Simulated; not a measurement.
Geometry relaxation, with input and output: ZnH2Cl2O

The run: geometry relaxation of ZnH2Cl2O. Method and program: RKS PBE0-D4/def2-SVP.

The input holds or restrains some coordinates. Forces given for the steps count only the free coordinates. Figures and captions count atoms from 1; the log counts them from 0 in places.

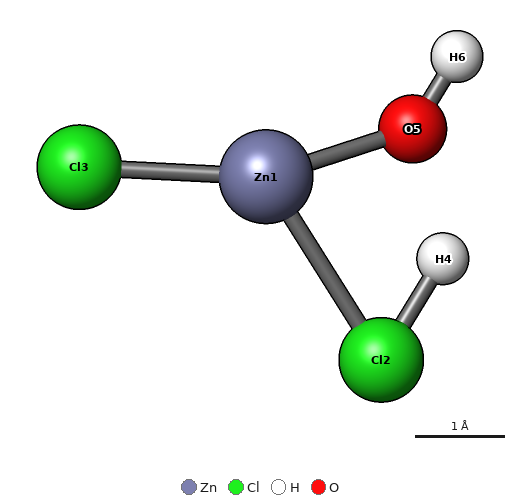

Fig. 1: The structure as given in the input (ball-and-stick view, seen on its broad side; atoms are numbered from 1 in the order of the input). Sticks mark near contacts. Bond lengths as drawn: Cl–H 1.36 Å, Cl–Zn 2.11 to 2.45 Å, H–O 0.96 Å and O–Zn 1.83 Å.

**The input**
```yaml
crystal:
  periodic: [false, false, false]
  atoms:
    - {symbol: Zn, position_ang: [-0.517400, -0.682400, -0.288900]}
    - {symbol: Cl, position_ang: [1.852900, -0.152300, -0.621400]}
    - {symbol: Cl, position_ang: [-1.700100, -1.804500, -1.625500]}
    - {symbol: H, position_ang: [1.208600, 0.655100, 0.267900]}
    - {symbol: O, position_ang: [-0.208300, 0.781000, 0.760900]}
    - {symbol: H, position_ang: [-0.635600, 1.203100, 1.506900]}
basis:
  gaussian: {orbitals: def2-SVP}
hamiltonian: {xc: pbe0, dispersion: d4}
relax: {f_tol: 0.04, max_steps: 150, escape_saddle: false, constraints: [{distance: [0, 4]}, {distance: [1, 3]}, {distance: [0, 1]}, {distance: [3, 4]}]}
```

Machine: 4 threads of Arm Neoverse V2, 23 GiB of memory available, shared host.

Command:
```bash
dft run in.yaml --threads 4 --pin off --events-out ev --progress --plain --max-ram 9574MiB
```

**Log**
```
Functional definition: PBE0
  name "PBE0"
  cite "Adamo & Barone, J. Chem. Phys. 110, 6158 (1999) doi:10.1063/1.478522"
  cite "Perdew, Burke & Ernzerhof, Phys. Rev. Lett. 77, 3865 (1996) doi:10.1103/PhysRevLett.77.3865"
  parent pbe
  parameter a = 0.25
  parameter kappa = 0.804
  parameter beta = 0.06672455060314922
  exchange = (1 - a)*pbe_x(kappa = kappa, mu = beta*pi^2/3) + a*exact_x
  correlation = pbe_c(beta = beta)
913 factors; integrals over basis functions are off by at most 2.2e-4 eV
mean field evaluation 1: about -75507.9305 eV, gradient 5.6e1 eV
mean field evaluation 2: about -75493.2093 eV, gradient 1.0e2 eV
mean field evaluation 4: about -75513.3196 eV, gradient 5.8e0 eV
mean field evaluation 8: about -75513.4544 eV, gradient 4.2e-2 eV
mean field evaluation 16: about -75513.4544 eV, gradient 5.4e-5 eV
mean field -75513.45442885 eV, -2775.0682654025 hartree, gradient 5.4e-5 eV, S^2 0.000000; 0 other end points of the search recorded, 0 dependent functions left out
the calculation of the forces begins
reference -75513.45445979 eV, -2775.0682665396 hartree; 37, 37 occupied and 54, 54 virtual orbitals, 913 factors
relax step   1: F+E_penalty+E_count = -75513.56759533 eV  Δ(F+E_penalty+E_count) = +0.000e0 eV  max|allowed force component| = 3.402e-1 eV/Å  Δτ_max = 0.0000 Å  (26 SCF iters, accepted)
  distance Zn 0 - O 4 held at 1.827338 Å   reaction = -2.6058e-1 eV/Å
  distance Cl 1 - H 3 held at 1.363038 Å   reaction = -7.9370e-1 eV/Å
  distance Zn 0 - Cl 1 held at 2.451507 Å   reaction = -2.9743e-1 eV/Å
  distance H 3 - O 4 held at 1.505492 Å   reaction = +4.4835e-1 eV/Å
these checks for a lower state are left out or cut short: starts, cluster_reference, orbital_swaps, neighbouring_geometries, increment
913 factors; integrals over basis functions are off by at most 2.2e-4 eV
mean field -75513.49434740 eV, -2775.0697323820 hartree, gradient 1.9e-5 eV, S^2 0.000000; 0 other end points of the search recorded, 0 dependent functions left out
the calculation of the forces begins
reference -75513.49437827 eV, -2775.0697335164 hartree; 37, 37 occupied and 54, 54 virtual orbitals, 913 factors
relax step   2: F+E_penalty+E_count = -75513.60666692 eV  Δ(F+E_penalty+E_count) = -3.907e-2 eV  max|allowed force component| = 1.460e-1 eV/Å  Δτ_max = 0.0932 Å  (30 SCF iters, accepted)
  distance Zn 0 - O 4 held at 1.827338 Å   reaction = -3.5525e-1 eV/Å
  distance Cl 1 - H 3 held at 1.363038 Å   reaction = -7.6232e-1 eV/Å
  distance Zn 0 - Cl 1 held at 2.451507 Å   reaction = -3.2363e-1 eV/Å
  distance H 3 - O 4 held at 1.505492 Å   reaction = +4.1581e-1 eV/Å
these checks for a lower state are left out or cut short: starts, cluster_reference, orbital_swaps, neighbouring_geometries, increment
913 factors; integrals over basis functions are off by at most 2.2e-4 eV
mean field -75513.51462415 eV, -2775.0704775388 hartree, gradient 1.9e-5 eV, S^2 0.000000; 0 other end points of the search recorded, 0 dependent functions left out
the calculation of the forces begins
reference -75513.51465494 eV, -2775.0704786705 hartree; 37, 37 occupied and 54, 54 virtual orbitals, 913 factors
relax step   3: F+E_penalty+E_count = -75513.62639856 eV  Δ(F+E_penalty+E_count) = -1.973e-2 eV  max|allowed force component| = 1.855e-1 eV/Å  Δτ_max = 0.1048 Å  (30 SCF iters, accepted)
  distance Zn 0 - O 4 held at 1.827338 Å   reaction = -4.7119e-1 eV/Å
  distance Cl 1 - H 3 held at 1.363038 Å   reaction = -7.7474e-1 eV/Å
  distance Zn 0 - Cl 1 held at 2.451507 Å   reaction = -3.5227e-1 eV/Å
  distance H 3 - O 4 held at 1.505492 Å   reaction = +3.4530e-1 eV/Å
these checks for a lower state are left out or cut short: starts, cluster_reference, orbital_swaps, neighbouring_geometries, increment
913 factors; integrals over basis functions are off by at most 2.1e-4 eV
mean field evaluation 32: about -75513.4290 eV, gradient 1.1e-1 eV
mean field -75513.51284324 eV, -2775.0704120917 hartree, gradient 2.6e-5 eV, S^2 0.000000; 0 other end points of the search recorded, 0 dependent functions left out
the calculation of the forces begins
reference -75513.51287423 eV, -2775.0704132304 hartree; 37, 37 occupied and 54, 54 virtual orbitals, 913 factors
relax step   4: F+E_penalty+E_count = -75513.62537705 eV  Δ(F+E_penalty+E_count) = +1.022e-3 eV  max|allowed force component| = 6.470e-1 eV/Å  Δτ_max = 0.1033 Å  (30 SCF iters, rejected (line search))
  distance Zn 0 - O 4 held at 1.827338 Å   reaction = -7.2102e-2 eV/Å
  distance Cl 1 - H 3 held at 1.363038 Å   reaction = -6.4649e-1 eV/Å
  distance Zn 0 - Cl 1 held at 2.451507 Å   reaction = -3.1687e-1 eV/Å
  distance H 3 - O 4 held at 1.505492 Å   reaction = +4.8876e-1 eV/Å
these checks for a lower state are left out or cut short: starts, cluster_reference, orbital_swaps, neighbouring_geometries, increment
913 factors; integrals over basis functions are off by at most 2.1e-4 eV
mean field -75513.52367194 eV, -2775.0708100392 hartree, gradient 1.9e-5 eV, S^2 0.000000; 0 other end points of the search recorded, 0 dependent functions left out
the calculation of the forces begins
reference -75513.52370285 eV, -2775.0708111750 hartree; 37, 37 occupied and 54, 54 virtual orbitals, 913 factors
relax step   5: F+E_penalty+E_count = -75513.63584931 eV  Δ(F+E_penalty+E_count) = -9.451e-3 eV  max|allowed force component| = 3.598e-2 eV/Å  Δτ_max = 0.0502 Å  (30 SCF iters, accepted)
```

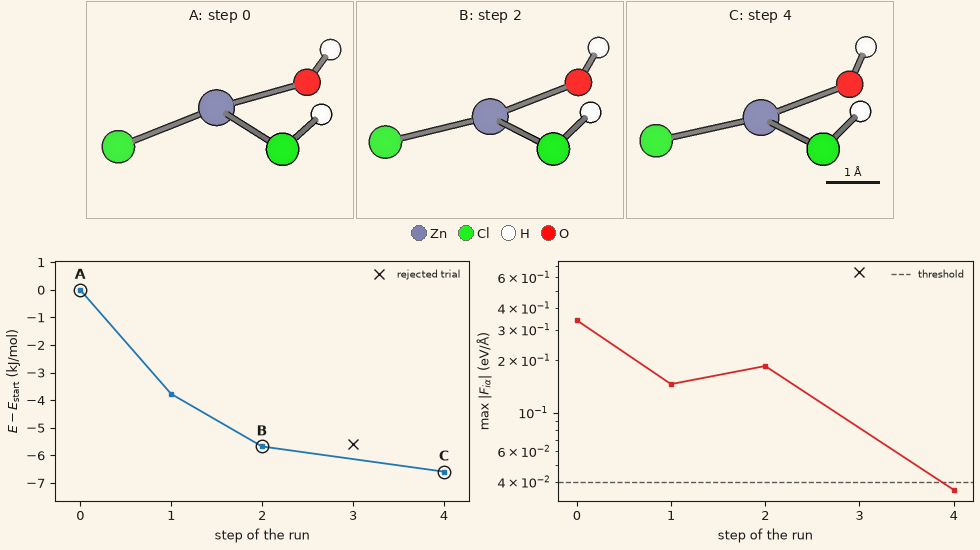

Fig. 2: Frames of the restrained relaxation (ball-and-stick view, seen at a tilt) above the curves, on which the letters mark them (the first geometry is step 0 here and step 1 in the log).

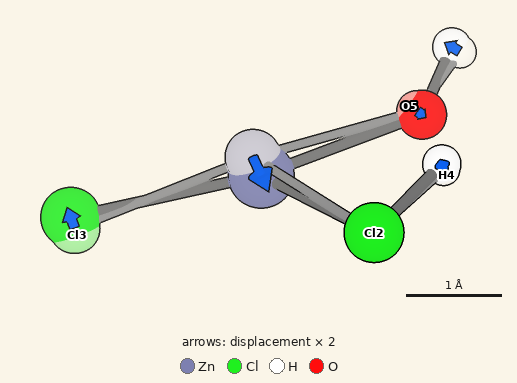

Fig. 3: Start (faint) and end (solid) with the displacements as blue arrows, magnified 2 times (ball-and-stick view, seen at a tilt). The two geometries are laid on each other by the best rigid fit. Zn1 moves most after the best rigid fit: 0.22 Å. By element the largest moves are Zn 0.22 Å, Cl 0.12 Å, H 0.10 Å, O 0.06 Å. Among the contacts that change: Zn1–Cl3 2.108 → 2.114 Å. Among the angles that change: Zn1–O5–H6 136.5° → 129.9°, Cl3–Zn1–O5 152.3° → 156.8°, Cl2–Zn1–Cl3 124.9° → 127.5°. Over 4 geometry steps the energy falls by 6.59 kJ/mol. The largest force component goes from 0.34 to 0.036 eV/Å. The line search rejected the trial step at point 3 (counted from 0) and went back. (Atoms are counted from 1 in the order of the input.)

```
  distance Zn 0 - O 4 held at 1.827338 Å   reaction = -3.5823e-1 eV/Å
  distance Cl 1 - H 3 held at 1.363038 Å   reaction = -7.6804e-1 eV/Å
  distance Zn 0 - Cl 1 held at 2.451507 Å   reaction = -3.1520e-1 eV/Å
  distance H 3 - O 4 held at 1.505492 Å   reaction = +2.9311e-1 eV/Å
913 factors; integrals over basis functions are off by at most 2.1e-4 eV
mean field -75513.52367194 eV, -2775.0708100392 hartree, gradient 1.9e-5 eV, S^2 0.000000; 1 other end points of the search recorded, 0 dependent functions left out
the calculation of the forces begins
reference -75513.52370285 eV, -2775.0708111750 hartree; 37, 37 occupied and 54, 54 virtual orbitals, 913 factors
Total energy: -75513.63588022 eV, -2775.0749336173 hartree
Atom 0 at    -0.535489    -0.514517    -0.436167 Å, force    -0.386772    -0.284648    -0.216682 eV/Å
Atom 1 at     1.882889    -0.154895    -0.615072 Å, force     0.673972    -0.384394    -0.538260 eV/Å
Atom 2 at    -1.717830    -1.880837    -1.534376 Å, force     0.013668     0.003944     0.020259 eV/Å
Atom 3 at     1.234911     0.602182     0.314891 Å, force    -0.657598     0.466127     0.608885 eV/Å
Atom 4 at    -0.188869     0.836577     0.744325 Å, force     0.334557     0.234952     0.152648 eV/Å
Atom 5 at    -0.675511     1.111491     1.526299 Å, force     0.022173    -0.035981    -0.026851 eV/Å
Dipole moment:     0.080299     0.359759     0.518552 e Å
```

**Trajectory as extended XYZ (Å, eV, eV/Å), 5 frames, from step=1 to step=5**
```
6
Properties=species:S:1:pos:R:3:forces:R:3 step=1 energy=-75513.56760
Zn   -0.5174   -0.6824   -0.2889   -0.3136   0.0672  -0.2895
Cl    1.8529   -0.1523   -0.6214    0.7968  -0.4743  -0.5627
Cl   -1.7001   -1.8045   -1.6255   -0.0624  -0.1942   0.0429
H     1.2086    0.6551    0.2679   -0.8097   0.4155   0.5755
O    -0.2083    0.7810    0.7609    0.5559   0.2514   0.1639
H    -0.6356    1.2031    1.5069   -0.1670  -0.0655   0.0699
6
Properties=species:S:1:pos:R:3:forces:R:3 step=2 energy=-75513.60667
Zn   -0.5143   -0.6136   -0.3517   -0.4795  -0.1874  -0.2963
Cl    1.8813   -0.1619   -0.6101    0.6346  -0.4050  -0.5346
Cl   -1.7125   -1.8396   -1.5983    0.0570  -0.0288   0.1109
H     1.2014    0.6380    0.2593   -0.6802   0.4972   0.7092
O    -0.2057    0.7946    0.7712    0.5125   0.2406   0.0893
H    -0.6502    1.1825    1.5296   -0.0444  -0.1166  -0.0785
6
Properties=species:S:1:pos:R:3:forces:R:3 step=3 energy=-75513.62640
Zn   -0.5280   -0.5402   -0.4253   -0.5225  -0.3755  -0.2786
Cl    1.8855   -0.1531   -0.6116    0.6372  -0.3888  -0.5607
Cl   -1.7256   -1.8840   -1.5631    0.1425   0.1340   0.1410
H     1.2238    0.6163    0.2984   -0.6922   0.4712   0.6788
O    -0.1940    0.8016    0.7694    0.4058   0.3067   0.2049
H    -0.6616    1.1593    1.5321    0.0292  -0.1477  -0.1855
6
Properties=species:S:1:pos:R:3:forces:R:3 step=4 energy=-75513.62538 accepted=F
Zn   -0.5321   -0.5129   -0.4247   -0.2559  -0.1543  -0.2066
Cl    1.8841   -0.1479   -0.6205    0.7015  -0.3814  -0.5013
Cl   -1.7214   -1.8614   -1.5106   -0.1043  -0.1461  -0.0824
H     1.2467    0.5951    0.3278   -0.6050   0.4521   0.5331
O    -0.1798    0.8582    0.7308    0.5698   0.0095  -0.3897
H    -0.6973    1.0689    1.4971   -0.3061   0.2203   0.6470
6
Properties=species:S:1:pos:R:3:forces:R:3 step=5 energy=-75513.63585
Zn   -0.5355   -0.5145   -0.4362   -0.3868  -0.2846  -0.2167
Cl    1.8829   -0.1549   -0.6151    0.6740  -0.3844  -0.5383
Cl   -1.7178   -1.8808   -1.5344    0.0137   0.0039   0.0203
H     1.2349    0.6022    0.3149   -0.6576   0.4661   0.6089
O    -0.1889    0.8366    0.7443    0.3346   0.2350   0.1526
H    -0.6755    1.1115    1.5263    0.0222  -0.0360  -0.0269
```

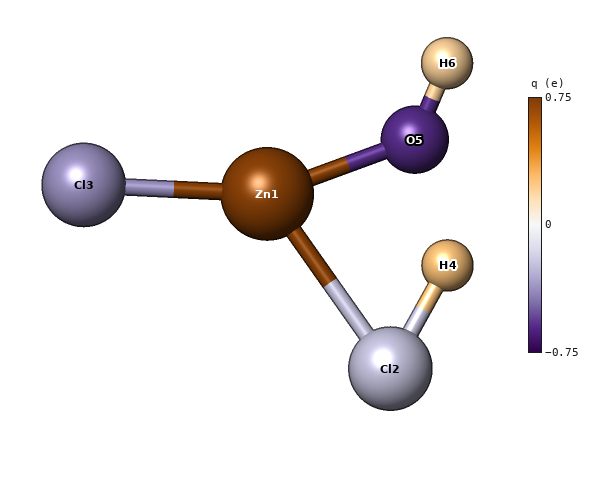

Fig. 4: Mulliken charges, as the colour of each atom (ball-and-stick view, seen on its broad side; atoms are numbered from 1 in the order of the input). By element: Zn +0.71, Cl −0.37 to −0.22, H +0.20 to +0.25 and O −0.58 e.

**Summary**

```tsv
quantity	value
outcome	converged under the restraints of the input
total energy	−75513.6359 eV
mean-field energy	−75513.5237 eV
dispersion energy	−0.1122 eV
SCF solution under orbital rotations	stable
largest force (length of the vector) at the end, held atoms and coordinates included	1.010 eV/Å
dipole moment	3.06 D
wall time	7 s (CPU time 23 s)
peak memory	0.2 GiB
```
